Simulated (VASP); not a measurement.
# ZnCu2SnS4 under strain, part 3 of 5

How do the gap and the pressure of ZnCu2SnS4 answer to a change of volume or shape? All runs use LDA. Left out of this account: 1 further run (self-consistent run: a reference on another mesh). The start is a computed cell from the Materials Project.

VASP 6.6.1; LDA; plane waves and PAW (Zn, Cu, Sn_d, S).

Still holding for the runs below: Spin-orbit coupling is off here; with elements this heavy it splits and shifts levels by tenths of an eV or more.

So far. Step 2 (Bands, cell as listed): There is no gap at this level. Step 3 (Bands, volume times 1.04): There is no gap at this level: valence and conduction bands touch or overlap by little. The pressure is -5.91 GPa.

## Step 4: Bands, volume times 1.08

The cell is expanded evenly, with fractional positions held.

INCAR reads:

```
SYSTEM = ZnCu2SnS4
PREC = Accurate
ENCUT = 400
EDIFF = 1E-06
NELM = 100
ISMEAR = -1
SIGMA = 0.05
LREAL = .FALSE.
ALGO = Normal
GGA = CA
NBANDS = 56
LASPH = .TRUE.
LORBIT = 11
LWAVE = .FALSE.
LCHARG = .FALSE.
KPAR = 8
```

POSCAR reads:

```
ZnCu2SnS4
1.0
   -2.7686133754      2.7686133754      5.5357958703
    2.7686133754     -2.7686133754      5.5357958703
    2.7686133754      2.7686133754     -5.5357958703
Zn Cu Sn S
1 2 1 4
Direct
    0.0000000000      0.0000000000      0.0000000000
    0.2500000000      0.7500000000      0.5000000000
    0.7500000000      0.2500000000      0.5000000000
    0.5000000000      0.5000000000      0.0000000000
    0.8912229300      0.3752973400      0.0000000000
    0.3752973400      0.8912229300      0.0000000000
    0.6247026600      0.6247026600      0.5159255900
    0.1087770700      0.1087770700      0.4840744100
```

KPOINTS reads:

```
Automatic mesh
0
Gamma
8 8 8
0 0 0
```

KPOINTS_OPT reads:

```
Line mode
12
Line-mode
Reciprocal
  0.00000000   0.00000000   0.00000000 GAMMA
  0.50000000  -0.50000000   0.00000000 X

  0.50000000  -0.50000000   0.00000000 X
  0.50000000  -0.50000000   0.12506463 Y

  0.50000000  -0.50000000   0.12506463 Y
  0.31253231  -0.31253231   0.31253231 S

  0.31253231  -0.31253231   0.31253231 S
  0.00000000   0.00000000   0.00000000 GAMMA

  0.00000000   0.00000000   0.00000000 GAMMA
  0.50000000   0.50000000  -0.50000000 Z

  0.50000000   0.50000000  -0.50000000 Z
  0.68746769   0.31253231  -0.31253231 S1

  0.68746769   0.31253231  -0.31253231 S1
  0.50000000   0.00000000   0.00000000 N

  0.50000000   0.00000000   0.00000000 N
  0.75000000  -0.25000000  -0.25000000 P

  0.75000000  -0.25000000  -0.25000000 P
  0.87493537   0.12506463  -0.50000000 Y1

  0.87493537   0.12506463  -0.50000000 Y1
  0.50000000   0.50000000  -0.50000000 Z

  0.50000000  -0.50000000   0.00000000 X
  0.75000000  -0.25000000  -0.25000000 P
```

The projector-augmented-wave data sets are Zn, Cu, Sn_d and S (LDA family, release 64).

Started as:

```
$ mpirun -np 8 vasp_std
```

The log of the run:

```text
[... set-up lines as in an earlier step ...]
 entering main loop
       N       E                     dE             d eps       ncg     rms          rms(c)
DAV:   1     0.655403827514E+03    0.65540E+03   -0.25910E+04  6856   0.135E+03
DAV:   2     0.780027164236E+02   -0.57740E+03   -0.53850E+03  6648   0.396E+02
DAV:   3    -0.325430403175E+02   -0.11055E+03   -0.10615E+03  7832   0.161E+02
DAV:   4    -0.400842004406E+02   -0.75412E+01   -0.74531E+01  8456   0.443E+01
DAV:   5    -0.404633572895E+02   -0.37916E+00   -0.37880E+00  9704   0.106E+01    0.170E+01
DAV:   6    -0.408981403252E+02   -0.43478E+00   -0.31608E+01  9680   0.857E+01    0.126E+01
DAV:   7    -0.379547837126E+02    0.29434E+01   -0.95840E+00  8968   0.706E+01    0.710E+00
DAV:   8    -0.380386628797E+02   -0.83879E-01   -0.26533E+00 10560   0.217E+01    0.375E+00
DAV:   9    -0.379435560610E+02    0.95107E-01   -0.11708E+00  9416   0.170E+01    0.118E+00
DAV:  10    -0.379175829071E+02    0.25973E-01   -0.11133E-01  9744   0.611E+00    0.229E-01
DAV:  11    -0.379194914339E+02   -0.19085E-02   -0.20098E-02  8200   0.653E-01    0.193E-01
DAV:  12    -0.379194462180E+02    0.45216E-04   -0.14357E-03 10736   0.425E-01    0.933E-02
DAV:  13    -0.379194339141E+02    0.12304E-04   -0.22404E-04 10384   0.162E-01    0.803E-02
DAV:  14    -0.379194305532E+02    0.33609E-05   -0.47050E-05 11168   0.645E-02    0.391E-02
DAV:  15    -0.379194286837E+02    0.18695E-05   -0.20804E-05  9776   0.714E-02    0.171E-02
DAV:  16    -0.379194279121E+02    0.77164E-06   -0.37046E-06  6528   0.332E-02
   1 F= -.37919428E+02 E0= -.37918763E+02  d E =-.132914E-02
 Start KPOINTS_OPT (optional k-point list driver)
k-point batch [1-59\132]
       N       E                     dE             ncg
DAV:   1     0.269060341075E+05   -0.35078E+05     6816
DAV:   2    -0.678488378598E+04   -0.33691E+05     6648
DAV:   3    -0.132806718949E+05   -0.64958E+04     7808
DAV:   4    -0.137198301525E+05   -0.43916E+03     8192
DAV:   5    -0.137400565460E+05   -0.20226E+02     9464
DAV:   6    -0.137407911840E+05   -0.73464E+00     9536
DAV:   7    -0.137408051931E+05   -0.14009E-01     9824
DAV:   8    -0.137408056042E+05   -0.41114E-03     9504
DAV:   9    -0.137408056126E+05   -0.84145E-05     6896
DAV:  10    -0.137408056137E+05   -0.10934E-05     5288
DAV:  11    -0.137408056143E+05   -0.51417E-06     4784
[...]
k-point batch [119-132\132]
       N       E                     dE             ncg
DAV:   1     0.724169528259E+05   -0.15566E+05     1632
DAV:   2     0.644063221189E+05   -0.80106E+04     1584
DAV:   3     0.628609345620E+05   -0.15454E+04     1840
DAV:   4     0.627570775242E+05   -0.10386E+03     1912
DAV:   5     0.627521566399E+05   -0.49209E+01     2312
DAV:   6     0.627520249389E+05   -0.13170E+00     2240
DAV:   7     0.627520219863E+05   -0.29526E-02     2432
DAV:   8     0.627520219145E+05   -0.71776E-04     2232
DAV:   9     0.627520219129E+05   -0.16643E-05     1624
DAV:  10     0.627520219126E+05   -0.26012E-06     1240
```

It took 4.3 min on 8 MPI ranks of Intel Xeon Platinum 8259CL at 2.50GHz (Skylake/Cascade Lake), shared host; peak memory 5.5 GiB.

OUTCAR, selected parts (step 4):

```text
  LATTYP: Found a body centered tetragonal cell.
 ALAT       =     5.5372267508
 C/A-ratio  =     1.9994831779

The static configuration has the point symmetry D_2d.

 Found     59 irreducible k-points:

   ENCUT  =  400.0 eV  29.40 Ry    5.42 a.u.  11.06 11.06 11.06*2*pi/ulx,y,z

   NELECT =      72.0000    total number of electrons

 E-fermi :   4.1567

 k-point     1 :       0.0000    0.0000    0.0000
  band No.  band energies     occupation
    ...
     33       2.5318      2.00000
     34       3.8311      1.99703
     35       3.9395      1.97436
     36       4.0620      1.73837
     37       4.0620      1.73837
     38       5.9182      0.00000
     39       6.8885      0.00000
     40       7.5354      0.00000
     41       7.5354      0.00000
     42       7.8210      0.00000
    ...

 k-point     2 :       0.1250   -0.0000    0.0000
  band No.  band energies     occupation
    ...
     32       2.5597      2.00000
     33       2.5887      2.00000
     34       3.4426      2.00000
     35       3.9104      1.98557
     36       3.9488      1.96919
     37       4.4574      0.00487
     38       6.1267      0.00000
     39       6.9186      0.00000
     40       7.4288      0.00000
     41       7.5008      0.00000
    ...

  Total       -8.5101409     -8.5101409     -8.3272065      0.0000000      0.0000000      0.0000000
  in kB      -80.3309034    -80.3309034    -78.6041063      0.0000000      0.0000000      0.0000000
  external PRESSURE =     -79.7553043 kB  Pullay stress =       0.0000000 kB

  energy-cutoff  :      400.00
  volume of cell :      169.73
      direct lattice vectors                 reciprocal lattice vectors
    -2.768613375  2.768613375  5.535795870     0.000000000  0.180595819  0.090321250
     2.768613375 -2.768613375  5.535795870     0.180595819  0.000000000  0.090321250
     2.768613375  2.768613375 -5.535795870     0.180595819  0.180595819  0.000000000

 POSITION                                       TOTAL-FORCE (eV/Angst)
 -----------------------------------------------------------------------------------
      0.00000      0.00000      0.00000         0.000000      0.000000      0.000000
      2.76861      0.00000      2.76790         0.000000      0.000000      0.000000
      0.00000      2.76861      2.76790         0.000000      0.000000      0.000000
      0.00000      0.00000      5.53580         0.000000      0.000000     -0.000000
     -1.42840      1.42840      7.01120         0.023515     -0.023515      0.086020
      1.42840     -1.42840      7.01120        -0.023515      0.023515      0.086020
      1.42840      1.42840      4.06039        -0.023515     -0.023515     -0.086020
      1.34021      1.34021     -1.47540         0.023515      0.023515     -0.086020
 -----------------------------------------------------------------------------------
    total drift:                                0.000002      0.000002      0.000002

  FREE ENERGIE OF THE ION-ELECTRON SYSTEM (eV)
  ---------------------------------------------------
  free  energy   TOTEN  =       -37.9194279121 eV

  energy  without entropy=      -37.9180987748  energy(sigma->0) =      -37.91876334

 total charge
# of ion       s       p       d       tot
------------------------------------------
    1        0.528   0.422   9.787  10.736
    2        0.362   0.341   9.258   9.960
    3        0.362   0.341   9.258   9.960
    4        1.140   1.018  10.066  12.225
    5        1.332   2.328   0.000   3.660
    6        1.332   2.328   0.000   3.660
    7        1.332   2.328   0.000   3.660
    8        1.332   2.328   0.000   3.660
--------------------------------------------------
tot          7.720  11.433  38.369  57.522

[... 3 parts as in an earlier step ...]

[... 7 further parts left out ...]
```

Numbers from this step:

| Property | Result |
| --- | --- |
| SCF cycles | 16 |
| free energy (TOTEN) | -37.92 eV |
| energy at zero smearing | -37.92 eV |
| Fermi energy | 4.157 eV |
| pressure | -7.976 GPa |

The electronic bands at the labelled points (eV, zero at the Fermi level; # counts the bands kept):

| point | #24 | #25 | #26 | #27 | #28 | #29 | #30 | #31 |
| --- | --- | --- | --- | --- | --- | --- | --- | --- |
| Γ | -1.62 | -0.33 | -0.22 | -0.09 | -0.09 | 1.76 | 2.73 | 3.38 |
| X | -1.36 | -0.57 | -0.53 | -0.46 | 0.13 | 2.19 | 2.46 | 3.83 |
| Y | -1.24 | -0.78 | -0.76 | -0.49 | 0.45 | 2.59 | 2.64 | 3.60 |
| S | -1.31 | -1.29 | -0.97 | -0.59 | 1.14 | 2.25 | 2.98 | 3.24 |
| Γ | -1.62 | -0.33 | -0.22 | -0.09 | -0.09 | 1.76 | 2.73 | 3.38 |
| Z | -1.39 | -1.38 | -0.67 | -0.67 | 0.90 | 1.83 | 1.83 | 1.91 |
| S1 | -1.31 | -1.29 | -0.97 | -0.59 | 1.14 | 2.25 | 2.98 | 3.24 |
| N | -1.23 | -1.16 | -0.90 | -0.82 | 1.21 | 2.86 | 3.20 | 3.40 |
| P | -1.03 | -1.03 | -0.51 | -0.49 | 0.39 | 2.02 | 3.21 | 3.21 |
| Y1 | -1.24 | -0.78 | -0.76 | -0.49 | 0.45 | 2.59 | 2.64 | 3.60 |
| Z | -1.39 | -1.38 | -0.67 | -0.67 | 0.90 | 1.83 | 1.83 | 1.91 |
| jump to X | -1.36 | -0.57 | -0.53 | -0.46 | 0.13 | 2.19 | 2.46 | 3.83 |
| P | -1.03 | -1.03 | -0.51 | -0.49 | 0.39 | 2.02 | 3.21 | 3.21 |

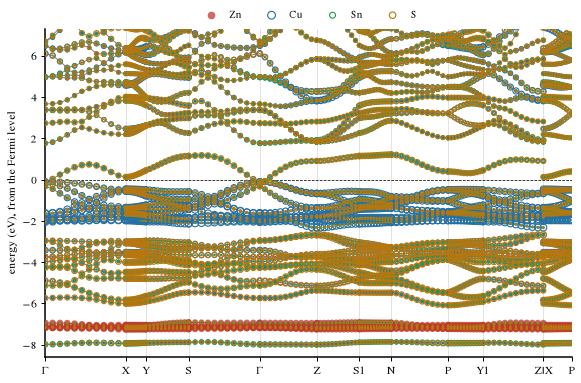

Electronic bands along the path; dots are coloured as in the legend, and their area grows with the weight.

Force by atom:

| atom | x (eV/Å) | y (eV/Å) | z (eV/Å) | size |
| --- | --- | --- | --- | --- |
| Zn1 | 0.0000 | 0.0000 | 0.0000 | 0.0000 |
| Cu2 | 0.0000 | 0.0000 | 0.0000 | 0.0000 |
| Cu3 | 0.0000 | 0.0000 | 0.0000 | 0.0000 |
| Sn4 | 0.0000 | 0.0000 | 0.0000 | 0.0000 |
| S5 | 0.0235 | -0.0235 | 0.0860 | 0.0922 |
| S6 | -0.0235 | 0.0235 | 0.0860 | 0.0922 |
| S7 | -0.0235 | -0.0235 | -0.0860 | 0.0922 |
| S8 | 0.0235 | 0.0235 | -0.0860 | 0.0922 |

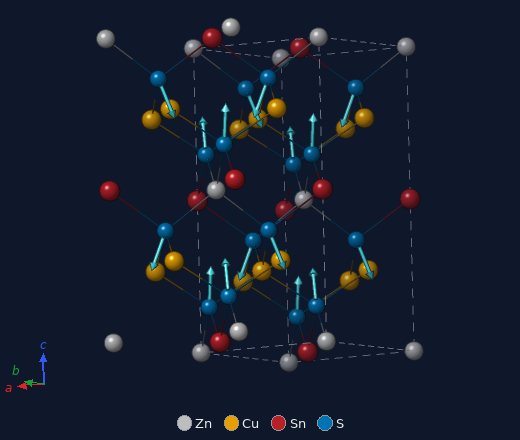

Force as arrows, the longest 0.0922 eV/Å. Bonds to atoms that aren't drawn are left out. 1×2×1 conventional cells are drawn. Some periodic images of atoms are drawn too.

There is no gap at this level: valence and conduction bands touch or overlap by little. The pressure is -7.98 GPa.

## Step 5: Bands, sheared, principal strains -2.3, +0.5, +1.8 %

The cell is sheared at fixed volume, which lowers its symmetry.

INCAR is that of step 4.

Edit POSCAR of step 4 so:

```diff
@@ -2,5 +2,5 @@
 1.0
-   -2.7686133754      2.7686133754      5.5357958703
-    2.7686133754     -2.7686133754      5.5357958703
-    2.7686133754      2.7686133754     -5.5357958703
+   -2.5980080000      2.7329650000      5.2962820000
+    2.7490670000     -2.7403630000      5.3755310000
+    2.6158270000      2.7581820000     -5.2999820000
 Zn Cu Sn S
```

KPOINTS is that of step 4.

KPOINTS_OPT reads:

```
Line mode
12
Line-mode
Reciprocal
  0.00000000   0.50000000  -0.50000000 X
  0.00000000   0.00000000   0.00000000 GAMMA

  0.00000000   0.00000000   0.00000000 GAMMA
  0.00000000  -0.50000000   0.00000000 Y

  0.00000000   0.00000000  -0.50000000 L
  0.00000000   0.00000000   0.00000000 GAMMA

  0.00000000   0.00000000   0.00000000 GAMMA
 -0.50000000   0.00000000   0.50000000 Z

 -0.50000000   0.50000000   0.00000000 N
  0.00000000   0.00000000   0.00000000 GAMMA

  0.00000000   0.00000000   0.00000000 GAMMA
 -0.50000000  -0.50000000   0.50000000 M

 -0.50000000   0.00000000   0.00000000 R
  0.00000000   0.00000000   0.00000000 GAMMA
```

Started as:

```
$ mpirun -np 8 vasp_std
```

The log of the run:

```text
[... set-up lines as in an earlier step ...]
 entering main loop
       N       E                     dE             d eps       ncg     rms          rms(c)
DAV:   1     0.665149234263E+03    0.66515E+03   -0.26016E+04 30424   0.139E+03
DAV:   2     0.803566255638E+02   -0.58479E+03   -0.54423E+03 29272   0.406E+02
DAV:   3    -0.330314894586E+02   -0.11339E+03   -0.10873E+03 34344   0.163E+02
DAV:   4    -0.405943153439E+02   -0.75628E+01   -0.74854E+01 37192   0.451E+01
DAV:   5    -0.409673895232E+02   -0.37307E+00   -0.37280E+00 42728   0.107E+01    0.178E+01
DAV:   6    -0.407485167496E+02    0.21887E+00   -0.28430E+01 42112   0.849E+01    0.127E+01
DAV:   7    -0.383241215824E+02    0.24244E+01   -0.90793E+00 39680   0.710E+01    0.778E+00
DAV:   8    -0.384226969573E+02   -0.98575E-01   -0.20843E+00 47096   0.165E+01    0.341E+00
DAV:   9    -0.383279299235E+02    0.94767E-01   -0.74090E-01 41560   0.145E+01    0.763E-01
DAV:  10    -0.383207755162E+02    0.71544E-02   -0.55685E-02 45496   0.377E+00    0.224E-01
DAV:  11    -0.383215281573E+02   -0.75264E-03   -0.98482E-03 45344   0.527E-01    0.166E-01
DAV:  12    -0.383215404211E+02   -0.12264E-04   -0.52487E-04 42856   0.254E-01    0.853E-02
DAV:  13    -0.383214918497E+02    0.48571E-04   -0.29650E-04 42016   0.348E-01    0.430E-02
DAV:  14    -0.383214905658E+02    0.12839E-05   -0.54151E-05 44232   0.145E-01    0.326E-02
DAV:  15    -0.383214892749E+02    0.12909E-05   -0.10627E-05 33496   0.483E-02    0.183E-02
DAV:  16    -0.383214885059E+02    0.76896E-06   -0.15617E-06 27376   0.216E-02
   1 F= -.38321489E+02 E0= -.38321056E+02  d E =-.865715E-03
 Start KPOINTS_OPT (optional k-point list driver)
k-point batch [1-84\84]
       N       E                     dE             ncg
DAV:   1     0.725661119998E+05   -0.18266E+05     9888
DAV:   2     0.241810652235E+05   -0.48385E+05     9488
DAV:   3     0.147822563866E+05   -0.93988E+04    11072
DAV:   4     0.141695240635E+05   -0.61273E+03    11704
DAV:   5     0.141413727252E+05   -0.28151E+02    13648
DAV:   6     0.141404337296E+05   -0.93900E+00    13488
DAV:   7     0.141404150588E+05   -0.18671E-01    14032
DAV:   8     0.141404145232E+05   -0.53564E-03    13616
DAV:   9     0.141404145130E+05   -0.10138E-04     9512
DAV:  10     0.141404145115E+05   -0.15632E-05     7616
DAV:  11     0.141404145107E+05   -0.76828E-06     6840
```

Elapsed: 7.6 min, on 8 MPI ranks; peak memory 16 GiB.

Parts of OUTCAR (step 5):

```text
   k-points           NKPTS =    260   k-points in BZ     NKDIM =    260   number of bands    NBANDS=     56

   ENCUT  =  400.0 eV  29.40 Ry    5.42 a.u.  10.60 10.81 10.64*2*pi/ulx,y,z

   NELECT =      72.0000    total number of electrons

 E-fermi :   4.9959

 k-point     1 :       0.0000    0.0000    0.0000
  band No.  band energies     occupation
    ...
     33       3.1724      2.00000
     34       4.7670      1.97965
     35       4.8126      1.95010
     36       4.9030      1.73003
     37       4.9320      1.56424
     38       6.6360      0.00000
     39       7.8744      0.00000
     40       8.4614      0.00000
     41       8.5306      0.00000
     42       8.8897      0.00000
    ...

  Total       -3.0479435     -4.0273205     -2.5896273     -0.4644646      0.1216750     -1.9485274
  in kB      -31.0725263    -41.0568696    -26.4001813     -4.7350247      1.2404267    -19.8644327
  external PRESSURE =     -32.8431924 kB  Pullay stress =       0.0000000 kB

 POSITION                                       TOTAL-FORCE (eV/Angst)
 -----------------------------------------------------------------------------------
      0.00000      0.00000      0.00000         0.011496     -0.122999     -0.038761
      2.72021      0.00706      2.70573         0.014287     -0.114615     -0.019217
      0.04667      2.74372      2.66610         0.006673     -0.115503     -0.026115
      0.07553     -0.00370      5.33591         0.024513     -0.306498     -0.079733
     -1.28369      1.40723      6.73759        -0.136170      0.224944      0.295186
      1.47501     -1.41660      6.77848         0.018296      0.112295      0.216139
      1.44394      1.41840      3.93231         0.091697      0.200359     -0.207474
      1.28269      1.33436     -1.40474        -0.030791      0.122017     -0.140024
 -----------------------------------------------------------------------------------
    total drift:                               -0.000276     -0.000446      0.000143

  FREE ENERGIE OF THE ION-ELECTRON SYSTEM (eV)
  ---------------------------------------------------
  free  energy   TOTEN  =       -38.3214885059 eV

  energy  without entropy=      -38.3206227914  energy(sigma->0) =      -38.32105565

[... 15 further parts left out ...]
```

The path and its labels are those of the sheared lattice, so a letter need not mean the same point as in the unstrained cell.

Numbers from this step:

* irreducible k-points: 260
* symmetry operations: 1
* free energy (TOTEN): -38.32 eV
* energy at zero smearing: -38.32 eV
* Fermi energy: 4.996 eV
* pressure: -3.284 GPa

Electronic bands along the path, in eV, zero at the Fermi level; # counts the bands kept:

| point | #24 | #25 | #26 | #27 | #28 | #29 | #30 | #31 |
| --- | --- | --- | --- | --- | --- | --- | --- | --- |
| X | -1.40 | -1.32 | -1.04 | -0.95 | 1.48 | 3.04 | 3.24 | 3.63 |
| Γ | -1.82 | -0.23 | -0.18 | -0.09 | -0.06 | 1.64 | 2.88 | 3.47 |
| Y | -1.41 | -1.34 | -0.97 | -0.86 | 1.54 | 3.01 | 3.39 | 3.70 |
| jump to L | -1.54 | -0.64 | -0.63 | -0.57 | 0.29 | 2.29 | 2.60 | 3.96 |
| Γ | -1.82 | -0.23 | -0.18 | -0.09 | -0.06 | 1.64 | 2.88 | 3.47 |
| Z | -1.33 | -1.25 | -1.02 | -0.93 | 1.48 | 2.89 | 3.48 | 3.66 |
| jump to N | -1.53 | -0.69 | -0.61 | -0.53 | 0.32 | 2.25 | 2.62 | 3.98 |
| Γ | -1.82 | -0.23 | -0.18 | -0.09 | -0.06 | 1.64 | 2.88 | 3.47 |
| M | -1.55 | -1.45 | -0.84 | -0.77 | 1.07 | 1.71 | 1.85 | 1.86 |
| jump to R | -1.39 | -1.31 | -1.04 | -0.95 | 1.48 | 3.04 | 3.24 | 3.64 |
| Γ | -1.82 | -0.23 | -0.18 | -0.09 | -0.06 | 1.64 | 2.88 | 3.47 |

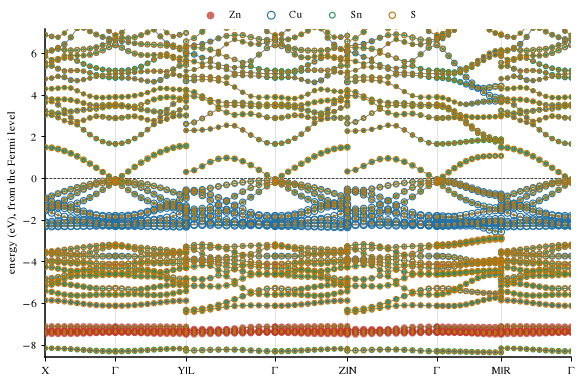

Electronic bands along the path; dots are coloured as in the legend, and their area grows with the weight.

Force by atom:

| atom | x (eV/Å) | y (eV/Å) | z (eV/Å) | size |
| --- | --- | --- | --- | --- |
| Zn1 | 0.011 | -0.123 | -0.039 | 0.129 |
| Cu2 | 0.014 | -0.115 | -0.019 | 0.117 |
| Cu3 | 0.007 | -0.116 | -0.026 | 0.119 |
| Sn4 | 0.025 | -0.306 | -0.080 | 0.318 |
| S5 | -0.136 | 0.225 | 0.295 | 0.395 |
| S6 | 0.018 | 0.112 | 0.216 | 0.244 |
| S7 | 0.092 | 0.200 | -0.207 | 0.303 |
| S8 | -0.031 | 0.122 | -0.140 | 0.188 |

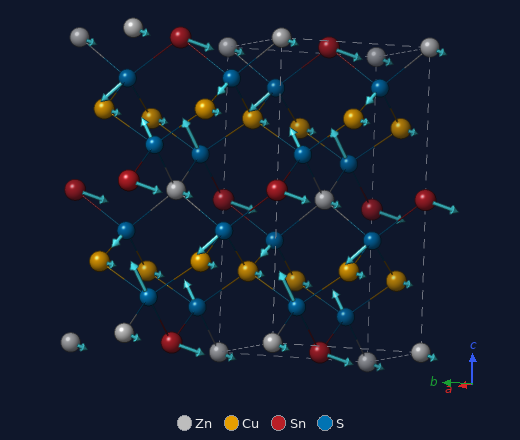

Force as arrows, the longest 0.395 eV/Å. Bonds to atoms that aren't drawn are left out. 1×2×1 conventional cells are drawn. Some periodic images of atoms are drawn too.

At the points sampled the bands stay 0.02 eV apart, which the smearing bridges, so the run fills both edges in part. The path differs from that of the listed cell and a band edge lies off the zone's corner points, so the two gaps may rest on unlike samples. The pressure is -3.28 GPa, and the symmetry operations fall from 8 to 1.

(Continued in part 4 of 5.)

[Lines on the potential files, build, host, timing and source positions are cut from VASP's logs without a mark.]

[Logs are printed without paths, hosts, clocks, repeated set-up lines and the standing remarks that a program may print on its own settings, such as how far it seeks lower states.]

[Hosts, paths, dates, database ids (printed as entryN), source tags and the programs' standing remarks are cut or masked in the printed files.]

[A measured line is paired with the nearest computed mode of its activity, which favours agreement.]

[In band tables of VASP the shares of atoms and orbitals are scaled to a sum of 1 inside the atoms' spheres.]
